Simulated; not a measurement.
# Vibrational modes of Cs₂O₂

Cs₂O₂ (space group Immm, No. 71); a = 4.186 Å, b = 6.206 Å and c = 7.298 Å. Drawn are three of the zone-centre modes. The arrows give direction and relative size of each atom's displacement. Modes computed with LDA by linear response (a plane-wave cutoff of 420 eV and 8 × 8 × 8 k-points), at the computed lattice constants.

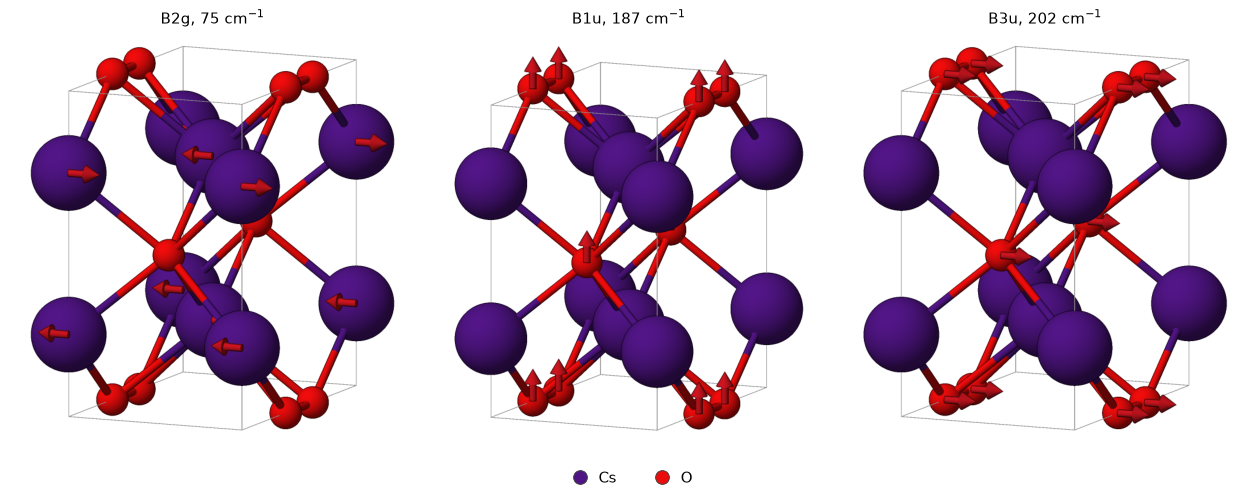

The B2g mode at 75 cm⁻¹: the O atoms stay at rest and the Cs atoms move. It is seen in Raman scattering. The B1u mode at 187 cm⁻¹: O has 89 % of the kinetic energy. The B3u mode at 202 cm⁻¹: O has 89 % of the kinetic energy. It absorbs infrared light. For polar vibrations these are the transverse frequencies; the longitudinal partner, which the crystal's own electric field lifts, lies higher.

Run time: 14 min on 4 threads of Arm Neoverse N1, shared host (DFPT phonons and Raman tensors, LDA, CsO, 4 atoms, k-mesh 8×8×8, cutoff 420 eV).
